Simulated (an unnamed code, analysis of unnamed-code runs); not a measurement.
**AlN (P6_3mc): the host for defect calculations**

Aim: the runs on the perfect crystal AlN (P6_3mc) that a defect calculation needs first.

Calculated with the unnamed code; plane-wave PAW DFT, LDA; relaxation of the host's cell and atoms, in the first sound run; inputs show where later runs differ.

## Step 1: Set-up

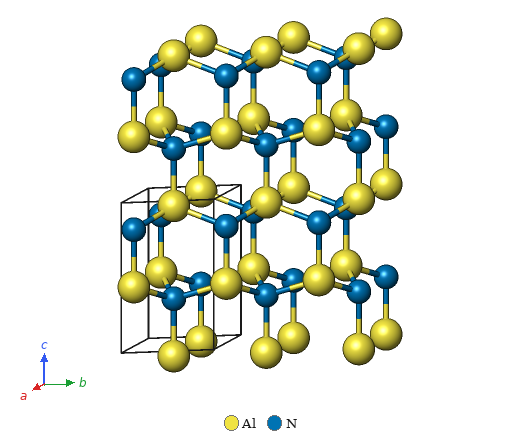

The starting structure, seen slightly off an axis (aluminium yellow, nitrogen blue). 2×3×2 cells are drawn. Some periodic images of atoms are drawn too.

## Step 2: Host cell relaxation

Cell and atoms are relaxed together, until forces and stress fall under their thresholds.

Contents of cell/input.yaml:

```yaml
crystal:
  lattice:
    - [3.113816, 0.0, 0.0]
    - [-1.556908, 2.6966437, 0.0]
    - [0.0, 0.0, 4.9835286]
  atoms:
    - { symbol: Al, position: [0.66666667, 0.33333333, 0.4969995] }
    - { symbol: Al, position: [0.33333333, 0.66666667, 0.9969995] }
    - { symbol: "N", position: [0.33333333, 0.66666667, 0.3790005] }
    - { symbol: "N", position: [0.66666667, 0.33333333, 0.8790005] }
basis:
  ecutwfc: 420
  xc_grid: 2
hamiltonian:
  xc: lda
kpoints:
  mp_grid: { grid: [10, 10, 6] }
scf:
  occupations: { method: fixed }
  max_iter: 100
relax:
  f_tol: 0.005
  max_steps: 60
  cell: {}
output:
  forces: true
  stress: true
checkpoint:
  write: "../cell.run"
  compress: false
  write_wavefunctions: false
  write_every: 100000
```

Started as:

```bash
dft run input.yaml --threads 4 --pin off --max-ram 7536MiB --backend cpu --events-out ev --progress --plain --runs-dir out
```

Numbers of over 12 decimals in the logs are rounded to 6 here.

The program printed:

```text
[... repeated set-up lines and file paths are left out, and long positions are rounded to six places ...]
Engine: dft, aarch64-unknown-linux-gnu
Pseudopotentials: kind: paw
Pseudopotential: Al, paw, valence charge 3, recommended cutoff 420 eV (normal), Al.paw
Pseudopotential: N, paw, valence charge 5, recommended cutoff 420 eV (normal), N.paw
Functional definition: SPW92
  exchange = slater_x
  correlation = pw_c
Crystal: 4 atoms, lattice volume = 41.846 Å³
Basis set: ecut = 420 eV, 809 PW (Γ), exchange–correlation on 48×48×72 points (8 copies of the dense FFT grid, shifted against one another)
Bands: 12, of which v1, the nominal top of the filled ones, is band 8 counted from 1 (7 counted from 0)
Symmetry: 12 space group operations
Space group: P63mc (ITA 186), of the structure as read, at distance tolerance 3.5e-5 Å
k-points: 56 of 600 (time reversal used)
Non-local potential: Al, projectors of the file, l = 0: 2, l = 1: 2, l = 2: 1
Non-local potential: N, projectors of the file, l = 0: 2, l = 1: 2, l = 2: 1
PAW form: soft (Blöchl's): semilocal exchange-correlation on the pseudo side does not see the compensation charge
PAW frozen core: Al, regenerated for the run's functional, and the local potential with it (the file was generated under x = pbe(κ = 0.804, μ = 0.219515), c = pbe(β = 0.066725))
PAW frozen core: N, regenerated for the run's functional, and the local potential with it (the file was generated under x = pbe(κ = 0.804, μ = 0.219515), c = pbe(β = 0.066725))
PAW one-centre angular grid: Al, 110 points (default); XC on 64 Gauss nodes
PAW one-centre angular grid: N, 110 points (default); XC on 64 Gauss nodes
Initial density: superposition of atomic densities (neutral atoms: chi_scale 0, normalization atom), corrected by the library's trained network
Initial wavefunctions: pseudopotential atomic-orbital guess
Functional: x = slater, c = lda
SCF iter   1: F=—  HF=-1779.711425 eV  |F-HF|=—  |Δ(HF+E_count)|=         —  Δρ=9.30e-3  dr2=4.17e-2  ethr=1.77e-3  ⟨swp⟩=5.0  Hψ=3743  notcnv=0  defer=100
preconditioner: auto → none  [insulator: Δε(μ)=4.123 eV  Ē_g=12.887 eV  n_scr=2 (ndim 8)  ℏωp=23.0 eV  f_vac=0.000  ε∞_Penn≈4.2]
SCF iter   2: F=—  HF=-1779.700723 eV  |F-HF|=—  |Δ(HF+E_count)|=   1.07e-2  Δρ=5.08e-3  dr2=6.20e-3  ethr=2.61e-4  ⟨swp⟩=2.6  Hψ=1589  notcnv=0  defer=112
SCF iter   3: F=—  HF=-1779.698719 eV  |F-HF|=—  |Δ(HF+E_count)|=   2.00e-3  Δρ=1.48e-3  dr2=3.91e-4  ethr=3.88e-5  ⟨swp⟩=2.1  Hψ=1127  notcnv=0  defer=112
SCF iter   4: F=—  HF=-1779.698533 eV  |F-HF|=—  |Δ(HF+E_count)|=   1.86e-4  Δρ=1.16e-4  dr2=2.27e-6  ethr=2.44e-6  ⟨swp⟩=2.6  Hψ=1161  notcnv=0  defer=112
SCF iter   5: F=—  HF=-1779.698532 eV  |F-HF|=—  |Δ(HF+E_count)|=   9.80e-7  Δρ=6.71e-6  dr2=7.15e-9  ethr=1.42e-8  ⟨swp⟩=2.1  Hψ=1120  notcnv=0  defer=4
SCF iter   6: F=-1779.698532 eV  HF=-1779.698532 eV  |F-HF|=6.00e-11  |Δ(HF+E_count)|=   1.53e-9  Δρ=7.42e-7  dr2=1.28e-10  ethr=4.47e-11  ⟨swp⟩=1.4  Hψ=2016  notcnv=0
SCF 1 converged in 6 iterations: F = -1779.698532 eV  dr2 = 1.28e-10
  greatest PAW one-centre occupation: 0.780 electrons in one spin orbital (limit 2), on the N atom at site 3 (counted from 0), in its partial waves of l = 0
relax step   1: F+E_penalty+E_count = -1779.69853179 eV  Δ(F+E_penalty+E_count) = +0.000e0 eV  max|allowed force component| = 1.133e-2 eV/Å  Δτ_max = 0.0000 Å  P = -4.888 GPa  Ω = 41.846 Å³  (6 SCF iters, dr2 threshold 1.00e-7 eV, accepted)
[... the SCF cycles and remarks between the steps are left out from here to the last step ...]
relax step   2: F+E_penalty+E_count = -1779.71219215 eV  Δ(F+E_penalty+E_count) = -1.366e-2 eV  max|allowed force component| = 4.982e-3 eV/Å  Δτ_max = 0.0002 Å  P = -2.418 GPa  Ω = 41.341 Å³  energy of the carried Pulay correction = +2.089e-3 eV  (5 SCF iters, dr2 threshold 4.00e-7 eV, accepted)
relax step   3: F+E_penalty+E_count = -1779.71778179 eV  Δ(F+E_penalty+E_count) = -5.590e-3 eV  max|allowed force component| = 1.927e-3 eV/Å  Δτ_max = 0.0000 Å  P = +0.078 GPa  Ω = 40.857 Å³  energy of the carried Pulay correction = +4.112e-3 eV  (5 SCF iters, dr2 threshold 4.00e-7 eV, accepted)
relax step   4: F+E_penalty+E_count = -1779.71772333 eV  Δ(F+E_penalty+E_count) = +5.846e-5 eV  max|allowed force component| = 1.051e-3 eV/Å  Δτ_max = 0.0000 Å  P = -0.001 GPa  Ω = 40.872 Å³  energy of the carried Pulay correction = +4.050e-3 eV  (4 SCF iters, dr2 threshold 1.54e-8 eV, accepted)
relax step   5: F+E_penalty+E_count = -1779.71419697 eV  Δ(F+E_penalty+E_count) = +3.526e-3 eV  max|allowed force component| = 1.042e-3 eV/Å  Δτ_max = 0.0000 Å  P = -0.152 GPa  Ω = 40.872 Å³  stress off target by 1.55e-1 GPa  SCF on the basis re-selected at this cell (its energy is not comparable with the rows above)  (5 SCF iters)
relax step   6: F+E_penalty+E_count = -1779.71432953 eV  Δ(F+E_penalty+E_count) = -1.326e-4 eV  max|allowed force component| = 6.390e-3 eV/Å  Δτ_max = 0.0004 Å  P = -0.002 GPa  Ω = 40.842 Å³  energy of the carried Pulay correction = +1.219e-4 eV  (4 SCF iters, dr2 threshold 5.97e-8 eV, accepted)
relax step   7: F+E_penalty+E_count = -1779.71433061 eV  Δ(F+E_penalty+E_count) = -1.082e-6 eV  max|allowed force component| = 7.900e-5 eV/Å  Δτ_max = 0.0003 Å  P = -0.002 GPa  Ω = 40.843 Å³  energy of the carried Pulay correction = +1.195e-4 eV  (4 SCF iters, dr2 threshold 2.55e-9 eV, accepted)
iter 1 solved again at ethr=3.55e-9 eV; its pass at ethr=3.10e-3 eV (dr2=5.68e-7 eV) is discarded
SCF iter   1: F=—  HF=-1779.714267 eV  |F-HF|=—  |Δ(HF+E_count)|=         —  Δρ=3.47e-6  dr2=1.56e-9  ethr=3.55e-9  ⟨swp⟩=3.1  Hψ=5799  notcnv=0  defer=112
SCF iter   2: F=—  HF=-1779.714267 eV  |F-HF|=—  |Δ(HF+E_count)|=  3.82e-10  Δρ=1.69e-6  dr2=2.04e-10  ethr=9.75e-12  ⟨swp⟩=2.0  Hψ=1073  notcnv=0  defer=112
SCF iter   3: F=—  HF=-1779.714267 eV  |F-HF|=—  |Δ(HF+E_count)|=  5.57e-11  Δρ=8.28e-7  dr2=5.03e-11  ethr=1.00e-12  ⟨swp⟩=4.0  Hψ=2239  notcnv=0
SCF iter   4: F=-1779.714267 eV  HF=-1779.714267 eV  |F-HF|=2.27e-13  |Δ(HF+E_count)|=  3.09e-11  Δρ=3.93e-8  dr2=2.01e-13  ethr=1.00e-12  ⟨swp⟩=4.0  Hψ=2050  notcnv=0
SCF 8 converged in 4 iterations: F = -1779.714267 eV  dr2 = 2.01e-13
relax step   8: F+E_penalty+E_count = -1779.71426721 eV  Δ(F+E_penalty+E_count) = +6.340e-5 eV  max|allowed force component| = 9.799e-5 eV/Å  Δτ_max = 0.0000 Å  P = -0.004 GPa  Ω = 40.843 Å³  stress off target by 5.13e-3 GPa  SCF on the basis re-selected at this cell (its energy is not comparable with the rows above)  (4 SCF iters)
basis re-selected at this cell: Δ(F+E_penalty+E_count) = +6.340e-5 eV, ΔP = -0.002 GPa vs the last step (what re-selecting the basis moved, of the pressure what is left beyond the Pulay correction that the steps carried, after the strain that the cell walked [...]
SCF converged after 4 iterations
Free energy (F): -1779.714267 eV
Harris-Foulkes:  -1779.714267 eV  (|F-HF|=2.27e-13)
Internal energy: -1779.714267 eV  (E = F + TS)
E sigma→0 (E₀):  -1779.714267 eV
Fermi energy:    7.101905 eV
--- Per-component energies (eV) ---
  E_band       = 29.472048
  E_kinetic    = 319.537648
  E_local      = -445.261196  (includes V_loc(G=0)·N_el)
  E_nonlocal   = 115.278059
  E_hartree    = 152.625684
  E_xc         = -201.677577
  E_vxc        = -215.783254  (∫ρ·V_xc dr)
  E_paw        = -1124.219371  (= ΣΔE_a)
  E_vpaw       = -49.550765  (= ΣTr[D̂ρ^β])
  E_aug_tail   = 0.000182  (compensation charges beyond the density's cutoff)
  E_ewald      = -596.269217
  E_core_change = 0.271521  (= ΣΔE_core)
  E_smearing   = -0.000000  (= −TS)
  E_closure    = -0.000000  (closes the sum)
  Σ components = -1779.714267   (vs F -1779.714267, Δ=0.00e0)
--- Forces (eV/Å), atoms counted from 1 ---
  atom   1  Al     0.00000000     0.00000000     0.00009800
  atom   2  Al    -0.00000000    -0.00000000     0.00009800
  atom   3  N     -0.00000000     0.00000000    -0.00009797
  atom   4  N      0.00000000    -0.00000000    -0.00009797
  max |Σ_I F_I| component: 6.15e-8 eV/Å
--- Stress (GPa, compression-positive) ---
       -0.004037       0.000000      -0.000000
       -0.000000      -0.004037       0.000000
       -0.000000       0.000000      -0.005128
  P = ⅓ Tr σ = -0.0044 GPa (-0.044 kbar)
--- Relaxed structure (6 steps of the walk, 6 accepted, 2 SCFs on fresh bases) ---
  F+E_penalty+E_count = -1779.71426721 eV   max|allowed force component| = 9.799e-5 eV/Å   (the final SCF, on the basis selected at the relaxed cell)
  cell:  # Å, volume = 40.8429 Å³
    - [3.088771, 4.6342236025361455e-19, -6.468721298290963e-18]
    - [-1.544386, 2.674954, 3.2343606491454835e-18]
    - [-1.03529103666978e-17, 0, 4.943271]
  atoms:
    - { symbol: Al, position: [0.666667, 0.333333, 0.497008] }
    - { symbol: Al, position: [0.333333, 0.666667, 0.997008] }
    - { symbol: N, position: [0.333333, 0.666667, 0.378992] }
    - { symbol: N, position: [0.666667, 0.333333, 0.878992] }
```

Run time: 5.5 s. Hardware: 4 threads of Arm Neoverse V1, shared host; peak memory 0.34 GiB.

Step by step:

```csv
step,energy less that of the first step (eV),largest force component (eV/Å),pressure (GPa),volume (Å³)
1,0.0000,0.0113,-4.89,41.85
2,-0.0137,0.0050,-2.42,41.34
3,-0.0193,0.0019,0.08,40.86
4,-0.0192,0.0011,0.00,40.87
5,-0.0157,0.0010,-0.15,40.87
6,-0.0158,0.0064,0.00,40.84
7,-0.0158,0.0001,0.00,40.84
8*,-0.0157,0.0001,0.00,40.84
```

Relaxation steps marked * repeat the geometry before them on a plane-wave basis chosen anew for their cell, so energy and pressure can jump there. The log counts 2 steps on a newly chosen plane-wave basis, not all of them marked here; energy and pressure can jump at such steps.

The run keeps the 12 symmetry operations that it works with, so distortions that break them were not tested.

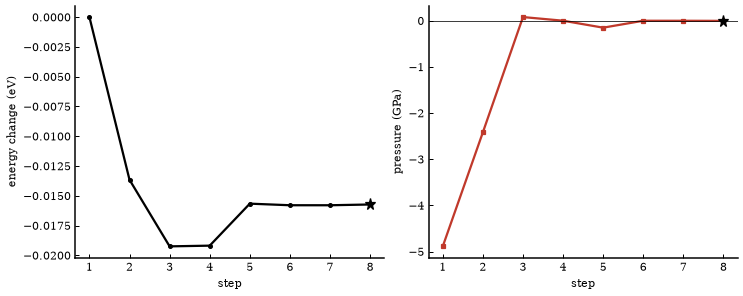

Energy and pressure along the relaxation. Stars mark steps on a basis chosen anew.

| conventional cell, symmetrised | before | after | change |
| --- | --- | --- | --- |
| a (Å) | 3.114 | 3.089 | -0.8 % |
| b (Å) | 3.114 | 3.089 | -0.8 % |
| c (Å) | 4.984 | 4.943 | -0.8 % |
| volume (Å³/atom) | 10.46 | 10.21 | -2.4 % |

Final coordinates:

```
Al N
1.0
     3.08877    0.00000    0.00000
    -1.54439    2.67495    0.00000
     0.00000    0.00000    4.94327
Al N
2 2
Direct
  0.66667 0.33333 0.49701
  0.33333 0.66667 0.99701
  0.33333 0.66667 0.37899
  0.66667 0.33333 0.87899
```

Numbers from this step:

```
pressure : -0.004401 GPa
```

The relaxation ends with a largest force component of 9.8e-5 eV/Å and a pressure of 0.00 GPa.

## Step 3: Primitive cell on a dense mesh

A dense mesh gives the host's converged energy, against which the supercell's sampling is tested.

This step: plane-wave PAW DFT, LDA; single point of the host's primitive cell on a dense mesh (unnamed code).

Contents of dense/input.yaml:

```yaml
crystal:
  lattice:
    - [3.0887711409, 0.0, 0.0]
    - [-1.5443855704, 2.6749542745, 0.0]
    - [0.0, 0.0, 4.9432714517]
  atoms:
    - { symbol: Al, position: [0.6666666667, 0.3333333333, 0.4970075495] }
    - { symbol: Al, position: [0.3333333333, 0.6666666667, 0.9970075495] }
    - { symbol: "N", position: [0.3333333333, 0.6666666667, 0.3789924505] }
    - { symbol: "N", position: [0.6666666667, 0.3333333333, 0.8789924505] }
basis:
  ecutwfc: 420
  xc_grid: 2
hamiltonian:
  xc: lda
kpoints:
  mp_grid: { grid: [10, 10, 6] }
scf:
  occupations: { method: fermi_dirac, width: 0.01 }
  max_iter: 80
```

The program printed:

```text
[...]
Crystal: 4 atoms, lattice volume = 40.843 Å³
Basis set: ecut = 420 eV, 785 PW (Γ), exchange–correlation on 48×48×72 points (8 copies of the dense FFT grid, shifted against one another)
Bands: 12, of which v1, the nominal top of the filled ones, is band 8 counted from 1 (7 counted from 0)
Symmetry: 12 space group operations
[...]
k-points: 56 of 600 (time reversal used)
[...]
SCF iter   1: F=—  HF=-1779.727153 eV  |F-HF|=—  |Δ(HF+E_count)|=         —  Δρ=9.42e-3  dr2=4.12e-2  ethr=1.77e-3  ⟨swp⟩=6.3  Hψ=4664  notcnv=0
[...]
SCF iter   6: F=-1779.714267 eV  HF=-1779.714267 eV  |F-HF|=1.07e-11  |Δ(HF+E_count)|=   2.37e-9  Δρ=5.74e-7  dr2=7.23e-11  ethr=4.95e-11  ⟨swp⟩=1.0  Hψ=1893  notcnv=0
SCF 1 converged in 6 iterations: F = -1779.714267 eV  dr2 = 7.23e-11
[...]
SCF converged after 6 iterations
Free energy (F): -1779.714267 eV
[...]
Internal energy: -1779.714267 eV  (E = F + TS)
E sigma→0 (E₀):  -1779.714267 eV
Fermi energy:    9.310207 eV
[...]
```

The job ended after 1.3 s (4 threads; peak memory 0.3 GiB; 3.1 s of CPU time).

Reading the cycles: dr2 is the Hartree energy of the density residual (eV), the measure of convergence; HF is the Harris–Foulkes estimate of the energy, which meets the free energy F at convergence.

(Continued in part 2 of 3.)

[Logs are printed without paths, hosts, clocks, repeated set-up lines and the standing remarks that a program may print on its own settings, such as how far it seeks lower states.]

[Hosts, paths, dates, database ids (printed as entryN), source tags and the programs' standing remarks are cut or masked in the printed files.]

[Runs of the host that timed out are not shown.]

[For some hosts the program warned that the k-mesh of the response run may be too coarse for force constants and the static dielectric constant; such warnings are not always shown.]
